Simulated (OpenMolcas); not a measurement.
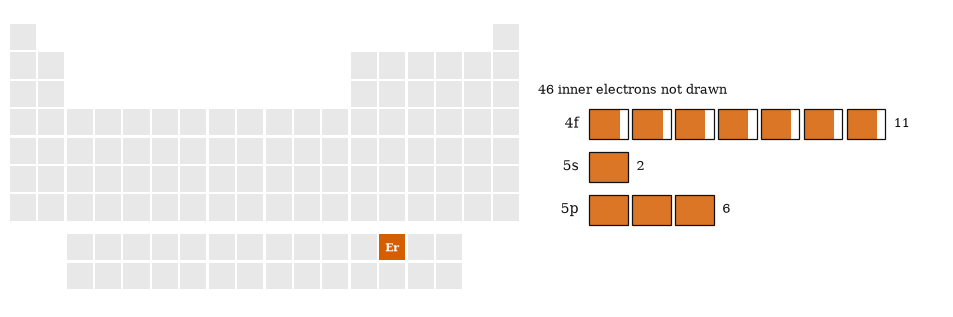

Left, the place of erbium in the periodic table; right, the outer shells of the leading configuration of the lowest level: a box for each of the 2l + 1 orbitals, shaded by the share of the shell that is filled, with the electron count at the right.

Multiconfigurational calculation: Er³⁺ (part 1 of 2)

- system: Er³⁺, among 12 point charges of −1 e at 2.33 Å, cuboctahedron (Oh), whose field is part of the energies.
- method: state-averaged CASSCF, active space 11 electrons in the shell 4f, basis ANO-RCC-VDZP, DKH2 scalar Hamiltonian, spin-orbit coupling by RASSI with atomic mean-field integrals (OpenMolcas)

The input:
```
&GATEWAY
Coord
1

Er 0.0 0.0 0.0
Basis=ANO-RCC-VDZP
Group=XYZ
NoMove
AngMom=0.0 0.0 0.0
AMFI
XField
6 Angstrom 0
1.647559 1.647559 0.000000 -1.000000
1.647559 -1.647559 0.000000 -1.000000
0.000000 1.647559 1.647559 -1.000000
0.000000 1.647559 -1.647559 -1.000000
1.647559 0.000000 1.647559 -1.000000
1.647559 0.000000 -1.647559 -1.000000
&SEWARD
&RASSCF
FileOrb=start.orb
Symmetry=2
Spin=4
nActEl=11 0 0
Inactive=15 12
Ras2=0 7
CIRoot=35 35 1
SDav=35
CIMx=300
Iter=120 100
PrWF=0.3
OrbListing=Nothing
MaxOrb=0
>>> COPY $Project.JobIph JOB001
&RASSCF
FileOrb=start.orb
Symmetry=2
Spin=2
nActEl=11 0 0
Inactive=15 12
Ras2=0 7
CIRoot=112 112 1
SDav=112
CIMx=300
Iter=120 100
PrWF=0.3
OrbListing=Nothing
MaxOrb=0
CIOnly
>>> COPY $Project.JobIph JOB002
&RASSI
NrOfJobIphs=2 30 73
1 2 3 4 5 6 7 8 9 10 11 12 13 14 15 16 17 18 19 20 21 22 23 24 25 26 27
28 29 30
1 2 3 4 5 6 7 8 9 10 11 12 13 14 15 16 17 18 19 20 21 22 23 24 25 26 27
28 29 30 31 32 33 34 35 36 37 38 39 40 41 42 43 44 45 46 47 48 49 50 51
52 53 54 55 56 57 58 59 60 61 62 63 64 65 66 67 68 69 70 71 72 73
IphNames
JOB001
JOB002
EJob
SpinOrbit
DIPRint=1.0
SOCoupling=1000.0
Subsets=2
Property=9
'ANGMOM' 1 'ANGMOM' 2 'ANGMOM' 3 'MLTPL  1' 1 'MLTPL  1' 2 'MLTPL  1' 3
'AMFI' 1 'AMFI' 2 'AMFI' 3
SOProperty=3
'ANGMOM' 1 'ANGMOM' 2 'ANGMOM' 3
```

The file start.orb holds starting orbitals from an earlier step. A driver script formed the levels outside the program, from RASSI's spin-orbit matrix and the active-space energies, averaged over the components of each term or state.

Hardware: 1 thread of AMD EPYC (Zen 5), 64 GiB of memory available, shared host.

Command:
```bash
OMP_NUM_THREADS=1 MOLCAS_MEM=2252 MOLCAS_PROJECT=a pymolcas a.inp > a.log  # once for each step of the input, in one work folder
```

The program's output (extracts):
```
--- SEWARD ---
Basis set label: ER.ANO-RCC...7S6P4D2F1G.

      Electronic valence basis set:
      ------------------
      Associated Effective Charge  68.000000 au
      Associated Actual Charge     68.000000 au
      Nuclear Model: Point charge

      Shell  nPrim  nBasis  Cartesian Spherical Contaminant
         s      25       7        X
         p      22       6        X
         d      15       4                 X
         f      11       2                 X
         g       4       1                 X
                  Relativistic Douglas-Kroll-Hess integrals:
                    - DKH order of Hamiltonian: 2
                    - DKH order of Properties : 0
                  Atomic mean-field integrals
--- RASSCF ---
Wave function specifications:
      -----------------------------

      Number of closed shell electrons          54
      Number of electrons in active shells      11
      Max number of holes in RAS1 space          0
      Max nr of electrons in RAS3 space          0
      Number of inactive orbitals               27
      Number of active orbitals                  7
      Number of secondary orbitals              34
      Spin quantum number                      1.5
      State symmetry                             2
Orbital specifications:
      -----------------------

      Symmetry species                           1   2
                                                ag  au
      Frozen orbitals                            0   0
      Inactive orbitals                         15  12
      Active orbitals                            0   7
      RAS1 orbitals                              0   0
      RAS2 orbitals                              0   7
      RAS3 orbitals                              0   0
      Secondary orbitals                        21  13
      Deleted orbitals                           0   0
      Number of basis functions                 36  32
      Number of CSFs                            35
      Number of root(s) required                35
      Iter CI   SX   CI       RASSCF       Energy    max ROT     max BLB   max BLB  Level Ln srch  Step   QN
          iter iter root      energy       change     param      element    value   shift minimum  type update
 Nr of preliminary CI iterations:   1
      Total energies have been shifted. Add               -13000.00 au
        1   1    8    0   -80.88897336    0.00E+00   6.57E-02   18  31 2  3.67E-01*  0.00   0.00    SX    NO
        2   1    9    0   -80.92036709   -3.14E-02*  7.30E-02   16  29 2 -3.66E-01*  0.00   0.00    SX    NO
        3   1    8    0   -80.89923347    2.11E-02*  7.37E-02   18  31 2  4.11E-01*  0.00   0.00    SX    NO
        4   1    9    0   -80.90544804   -6.21E-03*  7.60E-02   16  29 2 -3.83E-01*  0.00   0.00    SX    NO
        5   1    8    0   -80.88406840    2.14E-02*  4.12E-02   16  29 2  4.34E-01*  0.00   0.49    SX   YES
        6   1    8    0   -81.04008244   -1.56E-01*  2.37E-03   16  29 2 -2.23E-02*  0.00   0.95    QN   YES
        7   1    7    0   -81.04060075   -5.18E-04*  5.28E-04   16  29 2  5.24E-03*  0.00   0.85    QN   YES
        8   1    7    0   -81.04062195   -2.12E-05* -3.54E-05   12  25 2  1.64E-04*  0.00   1.03    QN   YES
        9   1    5    0   -81.04062202   -6.36E-08*  4.56E-06   10  23 2  2.35E-05   0.00   1.10    QN   YES
       10   1    3    0   -81.04062202   -7.02E-10  -1.87E-07   15  17 1  1.04E-06   0.00   1.01    QN   YES
      Convergence after 10 iterations
       11   1    3    0   -81.04062202   -1.46E-11  -1.87E-07   16  25 2 -1.06E-07   0.00   1.01    QN   YES
      Natural orbitals and occupation numbers for root  1
      sym 2:   2.000000   1.161830   1.838170   1.838170   1.161830   1.161830   1.838170
      Natural orbitals and occupation numbers for root  2
      sym 2:   1.957941   1.720853   1.275097   1.733542   1.919209   1.086324   1.307035
      Natural orbitals and occupation numbers for root  3
      sym 2:   1.303821   1.096808   1.957647   1.909226   1.260618   1.721882   1.749999
::    RASSCF root number  1 Total energy: -13081.12400286
::    RASSCF root number  2 Total energy: -13081.12369667
::    RASSCF root number  3 Total energy: -13081.12369667
::    RASSCF root number  4 Total energy: -13081.12369667
::    RASSCF root number  5 Total energy: -13081.12337480
::    RASSCF root number  6 Total energy: -13081.12337480
::    RASSCF root number  7 Total energy: -13081.12318988
::    RASSCF root number  8 Total energy: -13081.12318988
::    RASSCF root number  9 Total energy: -13081.12318988
::    RASSCF root number 10 Total energy: -13081.12316600
::    RASSCF root number 11 Total energy: -13081.12290666
::    RASSCF root number 12 Total energy: -13081.12290666
::    RASSCF root number 13 Total energy: -13081.12290666
::    RASSCF root number 14 Total energy: -13081.04086889
::    RASSCF root number 15 Total energy: -13081.04086889
::    RASSCF root number 16 Total energy: -13081.04086889
::    RASSCF root number 17 Total energy: -13081.04062640
::    RASSCF root number 18 Total energy: -13081.04044065
::    RASSCF root number 19 Total energy: -13081.04044065
::    RASSCF root number 20 Total energy: -13081.04044065
::    RASSCF root number 21 Total energy: -13081.04042495
::    RASSCF root number 22 Total energy: -13080.99368516
::    RASSCF root number 23 Total energy: -13080.99368516
::    RASSCF root number 24 Total energy: -13080.99368516
::    RASSCF root number 25 Total energy: -13080.99354542
::    RASSCF root number 26 Total energy: -13080.99354542
::    RASSCF root number 27 Total energy: -13080.99315788
::    RASSCF root number 28 Total energy: -13080.99315788
::    RASSCF root number 29 Total energy: -13080.99315788
::    RASSCF root number 30 Total energy: -13080.99261052
--- RASSCF ---
Wave function specifications:
      -----------------------------

      Number of closed shell electrons          54
      Number of electrons in active shells      11
      Max number of holes in RAS1 space          0
      Max nr of electrons in RAS3 space          0
      Number of inactive orbitals               27
      Number of active orbitals                  7
      Number of secondary orbitals              34
      Spin quantum number                      0.5
      State symmetry                             2
Orbital specifications:
      -----------------------

      Symmetry species                           1   2
                                                ag  au
      Frozen orbitals                            0   0
      Inactive orbitals                         15  12
      Active orbitals                            0   7
      RAS1 orbitals                              0   0
      RAS2 orbitals                              0   7
      RAS3 orbitals                              0   0
      Secondary orbitals                        21  13
      Deleted orbitals                           0   0
      Number of basis functions                 36  32
      Number of CSFs                           112
      Number of root(s) required               112
      Iter CI   SX   CI       RASSCF       Energy    max ROT     max BLB   max BLB  Level Ln srch  Step   QN
          iter iter root      energy       change     param      element    value   shift minimum  type update
 Nr of preliminary CI iterations:   1
        1   1    0    0-13080.91572349    0.00E+00   0.00E+00   16  29 2 -1.16E-02*  0.00   0.00    SX    NO
      Natural orbitals and occupation numbers for root  1
      sym 2:   1.601822   1.568680   1.593786   1.542890   1.593579   1.530356   1.568887
      Natural orbitals and occupation numbers for root  2
      sym 2:   1.605256   1.534912   1.562946   1.588155   1.541724   1.596115   1.570892
      Natural orbitals and occupation numbers for root  3
      sym 2:   1.562901   1.605271   1.541753   1.588059   1.534906   1.570944   1.596166
::    RASSCF root number  1 Total energy: -13081.04210505
::    RASSCF root number  2 Total energy: -13081.04210505
::    RASSCF root number  3 Total energy: -13081.04210505
::    RASSCF root number  4 Total energy: -13081.04209024
::    RASSCF root number  5 Total energy: -13081.04209024
::    RASSCF root number  6 Total energy: -13081.04209024
::    RASSCF root number  7 Total energy: -13081.04207480
::    RASSCF root number  8 Total energy: -13081.04207480
::    RASSCF root number  9 Total energy: -13081.04201348
::    RASSCF root number 10 Total energy: -13081.04201348
::    RASSCF root number 11 Total energy: -13081.04201348
::    RASSCF root number 12 Total energy: -13081.01519715
::    RASSCF root number 13 Total energy: -13081.01519715
::    RASSCF root number 14 Total energy: -13081.01519715
::    RASSCF root number 15 Total energy: -13081.01508701
::    RASSCF root number 16 Total energy: -13081.01508701
::    RASSCF root number 17 Total energy: -13081.01505196
::    RASSCF root number 18 Total energy: -13081.01505196
::    RASSCF root number 19 Total energy: -13081.01505196
::    RASSCF root number 20 Total energy: -13081.01502157
::    RASSCF root number 21 Total energy: -13081.00090666
::    RASSCF root number 22 Total energy: -13081.00090666
::    RASSCF root number 23 Total energy: -13081.00090666
::    RASSCF root number 24 Total energy: -13081.00087852
::    RASSCF root number 25 Total energy: -13081.00087852
::    RASSCF root number 26 Total energy: -13081.00087852
::    RASSCF root number 27 Total energy: -13081.00063225
::    RASSCF root number 28 Total energy: -13081.00054570
::    RASSCF root number 29 Total energy: -13081.00054570
::    RASSCF root number 30 Total energy: -13081.00054570
```

(Continued in part 2.) Outcome of the run: converged.

Run time: the OpenMolcas run behind this took 18 s of wall time on one thread of AMD EPYC 9R45 (Zen 5). The machine was shared with other jobs, which can slow a run.
